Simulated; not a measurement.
# Be2I: what a guessed cell relaxes into, part 2 of 2

The task: take a trial cell of Be2I to zero force and stress.

DFT PBE, scalar-relativistic, plane waves, PAW.

**4. Final relaxation**

The end of the coarse run is made exact in the group found at a tolerance of 0.06 Å and reduced to its primitive cell.

Contents of input.yaml:

```yaml
crystal:
  lattice:
    - [3.3909426356, -1.8096143393, 0.0]
    - [3.3909426356, 1.8096143393, 0.0]
    - [-0.0529703809, 0.0, 4.8232978443]
  atoms:
    - { symbol: Be, position: [0.8310919591, 0.6647682333, 0.8670931985] }
    - { symbol: Be, position: [0.3352317667, 0.1689080409, 0.1329068015] }
    - { symbol: I, position: [0.8336772743, 0.1663227257, 0.5] }
basis:
  ecutwfc: 420
kpoints:
  mp_grid: { grid: [14, 14, 10] }
hamiltonian:
  xc: pbe
scf:
  occupations: { method: gaussian, width: 0.1 }
output:
  forces: true
  stress: true
  eigenvalues: true
  write_density: true
  write_potential: true
  elf: true
  volumetric_format: npy
relax:
  adjacent_minimum: "off"
  f_tol: 0.01
  max_steps: 80
  cell: { stress_tol: 0.05 }
```

The run is started by

```console
$ dft run input.yaml --threads 1 --pin off --max-ram 2048MiB --backend cpu --events-out ev --progress --plain --runs-dir out
```

Output:

```text
Warning: RAYON_NUM_THREADS=1 ignored (pool sized by the plan → 1); use --threads N
Engine: dft, x86_64-unknown-linux-gnu
Pseudopotentials: kind: paw
Pseudopotential: Be, paw, valence charge 2, recommended cutoff 420 eV (normal), Be.paw
Pseudopotential: I, paw, valence charge 17, recommended cutoff 420 eV (normal), I.paw
Functional definition: PBE
  parameter kappa = 0.804
  parameter beta = 0.06672455060314922
  exchange = pbe_x(kappa = kappa, mu = beta*pi^2/3)
  correlation = pbe_c(beta = beta)
Crystal: 3 atoms, lattice volume = 59.194 Å³
Basis set: ecut = 420 eV, 1149 PW (Γ), exchange–correlation on 54×54×72 points (8 copies of the dense FFT grid, shifted against one another)
Bands: 15, of which v1, the nominal top of the filled ones, is band 11 counted from 1 (10 counted from 0)
Symmetry: 2 space group operations
Space group: C2 (ITA 5), of the structure as read, at distance tolerance 3.9e-5 Å
k-points: 534 of 1960 (time reversal used)
Non-local potential: Be, projectors of the file, l = 0: 2, l = 1: 2, l = 2: 1
Non-local potential: I, projectors of the file, l = 0: 2, l = 1: 2, l = 2: 2, l = 3: 2
PAW form: soft (Blöchl's): semilocal exchange-correlation on the pseudo side does not see the compensation charge
PAW one-centre angular grid: Be, 110 points (default); XC on 64 Gauss nodes
PAW one-centre angular grid: I, 590 points (default); XC on 64 Gauss nodes
Initial density: superposition of atomic densities (neutral atoms: chi_scale 0, normalization atom), corrected by the library's trained network
Initial wavefunctions: pseudopotential atomic-orbital guess
Functional: x = pbe(κ = 0.804, μ = 0.2195149727645171), c = pbe(β = 0.06672455060314922)
SCF iter   1: F=—  HF=-7696.137507 eV  |F-HF|=—  |Δ(HF+E_count)|=         —  Δρ=2.48e-3  dr2=2.74e-3  ethr=1.77e-3  ⟨swp⟩=9.3  Hψ=52327  notcnv=0
preconditioner: auto → Kerker (q_TF=auto, 2.296 Å⁻¹)  [metal: Δε(μ)=0.020 eV  Ē_g=9.119 eV  σ=0.100 eV  W_gap=0.11  n_scr=12 (ndim 8)  ℏωp=16.0 eV  f_vac=0.000  D(μ)=0.79/eV (n_scr^D=2)]
SCF iter   2: F=—  HF=-7696.137808 eV  |F-HF|=—  |Δ(HF+E_count)|=   3.01e-4  Δρ=1.59e-3  dr2=1.23e-3  ethr=1.30e-5  ⟨swp⟩=1.6  Hψ=13267  notcnv=0
SCF iter   3: F=—  HF=-7696.138110 eV  |F-HF|=—  |Δ(HF+E_count)|=   3.03e-4  Δρ=1.69e-4  dr2=2.10e-5  ethr=5.87e-6  ⟨swp⟩=2.0  Hψ=10138  notcnv=0
SCF iter   4: F=—  HF=-7696.138102 eV  |F-HF|=—  |Δ(HF+E_count)|=   7.87e-6  Δρ=5.12e-5  dr2=3.58e-6  ethr=9.98e-8  ⟨swp⟩=2.3  Hψ=10794  notcnv=0
SCF iter   5: F=—  HF=-7696.138102 eV  |F-HF|=—  |Δ(HF+E_count)|=   3.60e-7  Δρ=1.73e-5  dr2=3.75e-7  ethr=1.70e-8  ⟨swp⟩=2.4  Hψ=11863  notcnv=0
SCF iter   6: F=-7696.138102 eV  HF=-7696.138102 eV  |F-HF|=1.73e-8  |Δ(HF+E_count)|=   4.74e-8  Δρ=7.38e-6  dr2=5.60e-8  ethr=4.76e-10  ⟨swp⟩=11.4  Hψ=56109  notcnv=0
SCF 1 converged in 6 iterations: F = -7696.138102 eV  dr2 = 5.60e-8
relax step   1: F+E_penalty+E_count = -7696.13810179 eV  Δ(F+E_penalty+E_count) = +0.000e0 eV  max|allowed force component| = 3.745e-2 eV/Å  Δτ_max = 0.0000 Å  P = -0.004 GPa  Ω = 59.194 Å³  (6 SCF iters, dr2 threshold 1.00e-7 eV, accepted)
Crystal: 3 atoms, lattice volume = 59.023 Å³
Basis set: ecut = 420 eV, 1145 PW (Γ), exchange–correlation on 54×54×72 points (8 copies of the dense FFT grid, shifted against one another)
Initial density: handed on by an earlier stage of this run
Initial wavefunctions: those handed on with the density
iter 1 solved again at ethr=5.22e-7 eV; its pass at ethr=3.10e-3 eV (dr2=1.10e-4 eV) is discarded
SCF iter   1: F=—  HF=-7696.139188 eV  |F-HF|=—  |Δ(HF+E_count)|=         —  Δρ=4.85e-4  dr2=1.14e-4  ethr=5.22e-7  ⟨swp⟩=2.6  Hψ=61412  notcnv=0
preconditioner: auto → Kerker (q_TF=auto, 2.297 Å⁻¹)  [metal: Δε(μ)=0.009 eV  Ē_g=9.130 eV  σ=0.100 eV  W_gap=0.05  n_scr=12 (ndim 8)  ℏωp=16.0 eV  f_vac=0.000  D(μ)=0.81/eV (n_scr^D=2)]
SCF iter   2: F=—  HF=-7696.139164 eV  |F-HF|=—  |Δ(HF+E_count)|=   2.33e-5  Δρ=3.05e-4  dr2=5.09e-5  ethr=5.22e-7  ⟨swp⟩=1.0  Hψ=8010  notcnv=0
SCF iter   3: F=—  HF=-7696.139165 eV  |F-HF|=—  |Δ(HF+E_count)|=   4.92e-7  Δρ=3.61e-5  dr2=7.28e-7  ethr=2.43e-7  ⟨swp⟩=2.2  Hψ=9962  notcnv=0
SCF iter   4: F=-7696.139165 eV  HF=-7696.139165 eV  |F-HF|=2.46e-8  |Δ(HF+E_count)|=   3.02e-7  Δρ=1.03e-5  dr2=1.08e-7  ethr=1.43e-9  ⟨swp⟩=11.2  Hψ=60386  notcnv=0
SCF 2 converged in 4 iterations: F = -7696.139165 eV  dr2 = 1.08e-7
  Residual-converged pass: ⟨swp⟩=1.0  Hψ=10148  notcnv=0  max |occ|·‖R‖ = 7.1e-9 eV (tolerance 1.0e-8 eV)  dr2=1.08e-7  dr2_onsite=1.37e-8  max |Δocc| = 2.0e-10
relax step   2: F+E_penalty+E_count = -7696.13916499 eV  Δ(F+E_penalty+E_count) = -1.063e-3 eV  max|allowed force component| = 1.707e-2 eV/Å  Δτ_max = 0.0071 Å  P = +0.007 GPa  Ω = 59.023 Å³  energy of the carried Pulay correction = +2.292e-5 eV  (4 SCF iters, dr2 threshold 3.00e-7 eV, accepted)
Crystal: 3 atoms, lattice volume = 59.041 Å³
Basis set: ecut = 420 eV, 1153 PW (Γ), exchange–correlation on 54×54×72 points (8 copies of the dense FFT grid, shifted against one another)
iter 1 solved again at ethr=3.28e-7 eV; its pass at ethr=3.10e-3 eV (dr2=6.89e-5 eV) is discarded
SCF iter   1: F=—  HF=-7696.139416 eV  |F-HF|=—  |Δ(HF+E_count)|=         —  Δρ=2.89e-4  dr2=7.42e-5  ethr=3.28e-7  ⟨swp⟩=3.0  Hψ=57982  notcnv=0
preconditioner: auto → Kerker (q_TF=auto, 2.297 Å⁻¹)  [metal: Δε(μ)=0.002 eV  Ē_g=9.127 eV  σ=0.100 eV  W_gap=0.01  n_scr=12 (ndim 8)  ℏωp=16.0 eV  f_vac=0.000  D(μ)=0.83/eV (n_scr^D=2)]
SCF iter   2: F=—  HF=-7696.139390 eV  |F-HF|=—  |Δ(HF+E_count)|=   2.68e-5  Δρ=1.79e-4  dr2=3.01e-5  ethr=3.28e-7  ⟨swp⟩=1.0  Hψ=8010  notcnv=0
SCF iter   3: F=—  HF=-7696.139384 eV  |F-HF|=—  |Δ(HF+E_count)|=   5.31e-6  Δρ=2.79e-5  dr2=5.09e-7  ethr=1.43e-7  ⟨swp⟩=2.0  Hψ=9658  notcnv=0
SCF iter   4: F=—  HF=-7696.139384 eV  |F-HF|=—  |Δ(HF+E_count)|=   1.19e-7  Δρ=9.41e-6  dr2=6.73e-8  ethr=2.42e-9  ⟨swp⟩=2.2  Hψ=10821  notcnv=0
SCF iter   5: F=-7696.139384 eV  HF=-7696.139384 eV  |F-HF|=1.06e-9  |Δ(HF+E_count)|=   3.65e-9  Δρ=1.98e-6  dr2=2.66e-9  ethr=1.18e-10  ⟨swp⟩=10.1  Hψ=50822  notcnv=0
SCF 3 converged in 5 iterations: F = -7696.139384 eV  dr2 = 2.66e-9
relax step   3: F+E_penalty+E_count = -7696.13938420 eV  Δ(F+E_penalty+E_count) = -2.192e-4 eV  max|allowed force component| = 7.990e-3 eV/Å  Δτ_max = 0.0047 Å  P = -0.001 GPa  Ω = 59.041 Å³  energy of the carried Pulay correction = +2.057e-5 eV  (5 SCF iters, dr2 threshold 2.48e-8 eV, accepted)
Crystal: 3 atoms, lattice volume = 59.005 Å³
iter 1 solved again at ethr=1.23e-7 eV; its pass at ethr=3.10e-3 eV (dr2=2.59e-5 eV) is discarded
SCF iter   1: F=—  HF=-7696.139470 eV  |F-HF|=—  |Δ(HF+E_count)|=         —  Δρ=3.24e-4  dr2=3.18e-5  ethr=1.23e-7  ⟨swp⟩=3.5  Hψ=60688  notcnv=0
preconditioner: auto → Kerker (q_TF=auto, 2.297 Å⁻¹)  [metal: Δε(μ)=0.014 eV  Ē_g=9.128 eV  σ=0.100 eV  W_gap=0.08  n_scr=12 (ndim 8)  ℏωp=16.0 eV  f_vac=0.000  D(μ)=0.83/eV (n_scr^D=2)]
SCF iter   2: F=—  HF=-7696.139452 eV  |F-HF|=—  |Δ(HF+E_count)|=   1.75e-5  Δρ=1.65e-4  dr2=1.16e-5  ethr=1.23e-7  ⟨swp⟩=2.0  Hψ=10973  notcnv=0
SCF iter   3: F=—  HF=-7696.139454 eV  |F-HF|=—  |Δ(HF+E_count)|=   1.53e-6  Δρ=2.79e-5  dr2=5.39e-7  ethr=5.50e-8  ⟨swp⟩=2.1  Hψ=11223  notcnv=0
SCF iter   4: F=—  HF=-7696.139453 eV  |F-HF|=—  |Δ(HF+E_count)|=   7.21e-7  Δρ=7.31e-6  dr2=5.15e-8  ethr=2.57e-9  ⟨swp⟩=2.4  Hψ=10620  notcnv=0
SCF iter   5: F=—  HF=-7696.139453 eV  |F-HF|=—  |Δ(HF+E_count)|=   1.65e-8  Δρ=3.06e-6  dr2=9.21e-9  ethr=2.45e-10  ⟨swp⟩=2.3  Hψ=12398  notcnv=0
SCF iter   6: F=—  HF=-7696.139453 eV  |F-HF|=—  |Δ(HF+E_count)|=  2.91e-10  Δρ=1.24e-6  dr2=8.25e-10  ethr=4.38e-11  ⟨swp⟩=3.0  Hψ=13873  notcnv=0
SCF iter   7: F=—  HF=-7696.139453 eV  |F-HF|=—  |Δ(HF+E_count)|=  6.91e-11  Δρ=2.88e-7  dr2=4.33e-11  ethr=3.93e-12  ⟨swp⟩=3.0  Hψ=14043  notcnv=0
SCF iter   8: F=-7696.139453 eV  HF=-7696.139453 eV  |F-HF|=9.09e-13  |Δ(HF+E_count)|=  2.73e-12  Δρ=6.90e-8  dr2=2.74e-12  ethr=1.00e-12  ⟨swp⟩=7.5  Hψ=39285  notcnv=0
SCF 4 converged in 8 iterations: F = -7696.139453 eV  dr2 = 2.74e-12
relax step   4: F+E_penalty+E_count = -7696.13945294 eV  Δ(F+E_penalty+E_count) = -6.874e-5 eV  max|allowed force component| = 8.071e-3 eV/Å  Δτ_max = 0.0067 Å  P = +0.016 GPa  Ω = 59.005 Å³  energy of the carried Pulay correction = +2.528e-5 eV  (8 SCF iters, accepted)
Initial wavefunctions: pseudopotential atomic-orbital guess (no wavefunctions were taken with the density)
iter 1 solved again at ethr=9.17e-7 eV; its pass at ethr=3.10e-3 eV (dr2=1.93e-4 eV) is discarded
SCF iter   1: F=—  HF=-7696.139063 eV  |F-HF|=—  |Δ(HF+E_count)|=         —  Δρ=2.57e-4  dr2=8.23e-7  ethr=9.17e-7  ⟨swp⟩=3.2  Hψ=71041  notcnv=0
SCF iter   2: F=—  HF=-7696.139335 eV  |F-HF|=—  |Δ(HF+E_count)|=   2.72e-4  Δρ=1.30e-4  dr2=2.08e-7  ethr=3.92e-9  ⟨swp⟩=2.2  Hψ=10859  notcnv=0
SCF iter   3: F=—  HF=-7696.139433 eV  |F-HF|=—  |Δ(HF+E_count)|=   9.80e-5  Δρ=2.08e-6  dr2=2.05e-10  ethr=9.88e-10  ⟨swp⟩=1.1  Hψ=8198  notcnv=0
SCF iter   4: F=—  HF=-7696.139433 eV  |F-HF|=—  |Δ(HF+E_count)|=   2.29e-8  Δρ=2.59e-7  dr2=4.60e-11  ethr=1.00e-12  ⟨swp⟩=8.9  Hψ=44862  notcnv=0
SCF iter   5: F=-7696.139433 eV  HF=-7696.139433 eV  |F-HF|=0.00e0  |Δ(HF+E_count)|=  7.28e-12  Δρ=8.22e-8  dr2=6.83e-12  ethr=1.00e-12  ⟨swp⟩=6.0  Hψ=32151  notcnv=0
SCF 5 converged in 5 iterations: F = -7696.139433 eV  dr2 = 6.83e-12
relax step   5: F+E_penalty+E_count = -7696.13943268 eV  Δ(F+E_penalty+E_count) = +2.026e-5 eV  max|allowed force component| = 8.066e-3 eV/Å  Δτ_max = 0.0000 Å  P = +0.016 GPa  Ω = 59.005 Å³  stress off target by 3.33e-2 GPa  SCF on the basis re-selected at this cell (its energy is not comparable with the rows above)  (5 SCF iters)
basis re-selected at this cell: Δ(F+E_penalty+E_count) = +2.026e-5 eV, ΔP = -0.000 GPa vs the last step (what re-selecting the basis moved, of the pressure what is left beyond the Pulay correction that the steps carried, after the strain that the cell walked since its last selection, with what the two solves' SCF thresholds leave and, on support functions, any second-order correction that the steps lacked; it is no measure of the basis error at this ecutwfc). This SCF's stress stands 3.33e-2 GPa from its target on what of the cell is left free (relax.cell.stress_tol is 5.00e-2 GPa) and its largest allowed force component is 8.07e-3 eV/Å (relax.f_tol is 1.00e-2 eV/Å): within both
SCF converged after 5 iterations
Free energy (F): -7696.139433 eV
Harris-Foulkes:  -7696.139433 eV  (|F-HF|=0.00e0)
Internal energy: -7696.135284 eV  (E = F + TS)
E sigma→0 (E₀):  -7696.137358 eV
Entropy (-TS):   -0.004148 eV (-1.383 meV/atom)
Fermi energy:    7.477872 eV
--- Per-component energies (eV) ---
  E_band       = -373.630870
  E_kinetic    = 221.900690
  E_local      = -2152.206913  (includes V_loc(G=0)·N_el)
  E_nonlocal   = -80.656958
  E_hartree    = 1110.908387
  E_xc         = -163.927490
  E_vxc        = -165.537997  (∫ρ·V_xc dr)
  E_paw        = -4935.073706  (= ΣΔE_a)
  E_vpaw       = -418.946493  (= ΣTr[D̂ρ^β])
  E_aug_tail   = -0.000000  (compensation charges beyond the density's cutoff)
  E_ewald      = -1697.079295
  E_smearing   = -0.004148  (= −TS)
  E_closure    = 0.000000  (closes the sum)
  Σ components = -7696.139433   (vs F -7696.139433, Δ=0.00e0)
--- Forces (eV/Å), atoms counted from 1 ---
  atom   1  Be     0.00587041     0.00403296    -0.00195451
  atom   2  Be    -0.00587041     0.00403296     0.00195451
  atom   3  I      0.00000000    -0.00806604     0.00000000
  max |Σ_I F_I| component: 1.17e-7 eV/Å
--- Stress (GPa, compression-positive) ---
        0.033127       0.000000      -0.002497
        0.000000       0.012267       0.000000
       -0.002497       0.000000       0.002198
  P = ⅓ Tr σ = 0.0159 GPa (0.159 kbar)
--- Band table (eV; the first three rows and the last of 534) ---
  k-point 0: bands = ["-39.1747", "-39.1742", "-39.1215", "-39.1167", "-39.1062", "-7.7450", "1.6028", "3.1727", "4.4174", "5.6688", "9.9003", "10.0656", "12.0935", "12.3509", "13.2930"]
  k-point 1: bands = ["-39.1747", "-39.1742", "-39.1215", "-39.1167", "-39.1062", "-7.7360", "1.2636", "3.6228", "4.4407", "5.6763", "9.9114", "10.0316", "11.7458", "12.3094", "13.5507"]
  k-point 2: bands = ["-39.1747", "-39.1742", "-39.1216", "-39.1167", "-39.1062", "-7.7122", "0.7096", "4.4942", "4.5108", "5.6957", "9.8887", "9.9149", "11.2228", "12.2322", "13.5254"]
  k-point 533: bands = ["-39.1753", "-39.1722", "-39.1189", "-39.1169", "-39.1066", "-6.7063", "0.2121", "1.6827", "3.6214", "4.8069", "8.5665", "10.4178", "11.4527", "11.6142", "12.8882"]
--- Relaxed structure (4 steps of the walk, 4 accepted, 1 SCFs on fresh bases) ---
  F+E_penalty+E_count = -7696.13943268 eV   max|allowed force component| = 8.066e-3 eV/Å   (the final SCF, on the basis selected at the relaxed cell)
  cell:  # Å, volume = 59.0055 Å³
    - [3.364012678355395, -1.805512590958005, 0.017939135064272388]
    - [3.364012678355395, 1.805512590958005, 0.017939135064272388]
    - [-0.02703296731664797, 0.0, 4.8572607545798245]
  atoms:
    - { symbol: Be, position: [0.8326914833828698, 0.6656926987985292, 0.8663979598319511] }
    - { symbol: Be, position: [0.3343073012014709, 0.16730851661713042, 0.13360204016804877] }
    - { symbol: I, position: [0.8330022155156596, 0.1669977844843406, 0.49999999999999994] }
```

It took 3.3 min on 1 thread of Intel Xeon Platinum 8488C (Sapphire Rapids), shared host; peak memory 0.87 GiB.

Step by step:

```
step  energy from step 1 (eV/cell)  largest force component (eV/Å)  pressure (GPa)  volume (Å³)
   1                        0.0000                          0.0375            0.00        59.19
   2                       -0.0011                          0.0171            0.01        59.02
   3                       -0.0013                          0.0080            0.00        59.04
   4                       -0.0014                          0.0081            0.02        59.01
   5                       -0.0013                          0.0081            0.02        59.01
```

Step 1 is the start. Step 5 repeats the geometry before it on a plane-wave basis chosen anew for that cell, so its energy need not be comparable with the rows above.

Lengths and angles in the start's conventional setting:

|  | before | after | change |
| --- | --- | --- | --- |
| a (Å) | 6.782 | 6.728 | -0.8 % |
| b (Å) | 3.619 | 3.611 | -0.2 % |
| c (Å) | 4.824 | 4.857 | +0.7 % |
| β (°) | 90.63 | 90.01 | -0.7 % |
| volume (Å³/atom) | 19.73 | 19.67 | -0.3 % |
| shortest distance (Å) | 2.218 | 2.224 | +0.3 % |
| space group (0.01 Å) | C2 | C2 | same |

The run keeps the 2 symmetry operations of the start, so it could not have lowered the symmetry.

Axes a, b and c in the maps are those of this run's conventional cell (a, b, c = 6.728, 3.611, 4.857 Å).

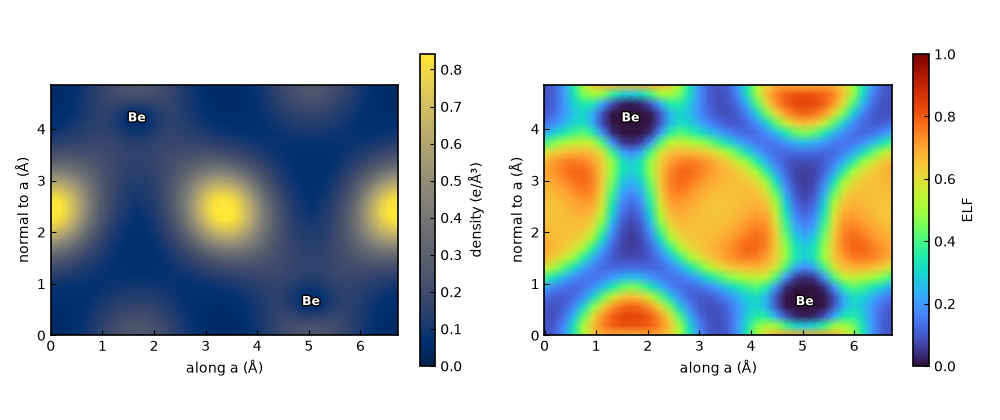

Density (left) and ELF (right) in a lattice plane of the grid's cell (edges 6.73 and 4.86 Å, at 0.417 of the third edge), which holds Be. Only atoms in the plane are labelled. Both are smooth fields of the valence electrons: close to the nuclei they are not physical.

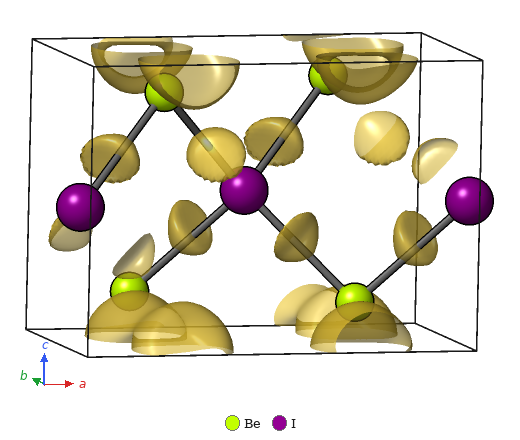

Surface of ELF = 0.75, drawn in one cell.

Maxima of ELF outside the ion cores: 0.96 on the Be–Be line, 1.1 Å from Be; 0.81 on the I–Be line, 1.3 Å from I.

**5. Changing settings: mp_grid.grid [5, 5, 3], occupations.method fermi_dirac**

Contents of input.yaml:

```yaml
crystal:
  lattice:
    - [3.3640126784, -1.805512591, 0.0179391351]
    - [3.3640126784, 1.805512591, 0.0179391351]
    - [-0.0270329673, 0.0, 4.8572607546]
  atoms:
    - { symbol: Be, position: [0.8326914834, 0.6656926988, 0.8663979598] }
    - { symbol: Be, position: [0.3343073012, 0.1673085166, 0.1336020402] }
    - { symbol: I, position: [0.8330022155, 0.1669977845, 0.5] }
basis:
  ecutwfc: 420
kpoints:
  mp_grid: { grid: [5, 5, 3] }
hamiltonian:
  xc: pbe
scf:
  occupations: { method: fermi_dirac, width: 0.1 }
output:
  forces: true
  eigenvalues: true
  stress: true
```

The run is started by

```console
$ dft run input.yaml --threads 1 --pin off --max-ram 2048MiB --backend cpu --events-out ev --progress --plain --runs-dir out
```

Output, shortened:

```text
Warning: RAYON_NUM_THREADS=1 ignored (pool sized by the plan → 1); use --threads N
[...]
Pseudopotentials: kind: paw
Pseudopotential: Be, paw, valence charge 2, recommended cutoff 420 eV (normal), Be.paw
Pseudopotential: I, paw, valence charge 17, recommended cutoff 420 eV (normal), I.paw
Functional definition: PBE
[...]
Crystal: 3 atoms, lattice volume = 59.005 Å³
Basis set: ecut = 420 eV, 1153 PW (Γ), exchange–correlation on 54×54×72 points (8 copies of the dense FFT grid, shifted against one another)
Bands: 15, of which v1, the nominal top of the filled ones, is band 11 counted from 1 (10 counted from 0)
Symmetry: 2 space group operations
Space group: C2 (ITA 5), of the structure as read, at distance tolerance 3.9e-5 Å
k-points: 24 of 75 (time reversal used)
[...]
SCF iter   1: F=—  HF=-7696.159869 eV  |F-HF|=—  |Δ(HF+E_count)|=         —  Δρ=2.80e-3  dr2=4.12e-3  ethr=1.77e-3  ⟨swp⟩=9.1  Hψ=2357  notcnv=0
[...]
SCF iter   6: F=-7696.160099 eV  HF=-7696.160099 eV  |F-HF|=1.07e-9  |Δ(HF+E_count)|=   1.20e-8  Δρ=2.53e-6  dr2=2.28e-9  ethr=4.76e-10  ⟨swp⟩=6.3  Hψ=1576  notcnv=0
[...]
SCF converged after 6 iterations
Free energy (F): -7696.160099 eV
[...]
E sigma→0 (E₀):  -7696.151704 eV
Entropy (-TS):   -0.016790 eV (-5.597 meV/atom)
Fermi energy:    7.485429 eV
[...]
--- Forces (eV/Å), atoms counted from 1 ---
  atom   1  Be     0.00497772     0.00402909    -0.01571174
  atom   2  Be    -0.00497772     0.00402909     0.01571174
  atom   3  I      0.00000000    -0.00804653     0.00000000
[...]
--- Stress (GPa, compression-positive) ---
       -0.241098       0.000000      -0.002218
        0.000000      -0.063946       0.000000
       -0.002218       0.000000       0.132100
  P = ⅓ Tr σ = -0.0576 GPa (-0.576 kbar)
--- Band table (eV; the first three rows and the last of 24) ---
  k-point 0: bands = ["-39.1723", "-39.1722", "-39.1160", "-39.1143", "-39.1015", "-7.7438", "1.6031", "3.1614", "4.4176", "5.6703", "9.8867", "10.0618", "12.0879", "12.3463", "13.2884"]
[...]
```

Wall time 1.6 s (1 thread of Intel Xeon Platinum 8488C (Sapphire Rapids), shared host); peak memory 0.37 GiB.

```csv
run,ending,energy change,pressure (GPa),gap (eV),force (eV/Å),cycles,time
step 4,converged,0,0.0,0.00,0.01,-,3.3 min
variant,converged,-4.8 meV/atom (σ→0),-0.1,0.00,0.02,6,1.6 s
```

Changing the k-point mesh and smearing moves the energy by -4.8 meV/atom (σ→0 values). More than one kind of setting changed, and this run alone doesn't tell their shares apart. These settings are too coarse to quote as the system's properties.

**6. What came out**

This closing draws on all 2 parts. Changes of volume or cell count from the first structure of part 1.

| quantity | value |
| --- | --- |
| symmetry at the end (tolerance 0.05 Å) | space group C222 (No. 21) |
| conventional cell | a = 3.611 Å, b = 6.728 Å, c = 4.857 Å, α = 90.00°, β = 90.00°, γ = 90.00° |
| volume | 19.67 Å³/atom |
| energy over the elements | +0.77 eV/atom |
| gap on the mesh | none (metal) |

In words: The symmetry goes from space group C2 (No. 5) to space group C222 (No. 21) (read at 0.05 Å; 0.001 Å gives C2 (No. 5)), and the volume per atom shrinks by 4.1 % from the first guess. With a positive formation energy it can't be a ground state. No finished test with a distortion of lower symmetry is shown, so the end may be a saddle point. Spin-orbit coupling is left out for I. The final runs have no spin polarisation, so no magnetic state was tried and one may lie lower.
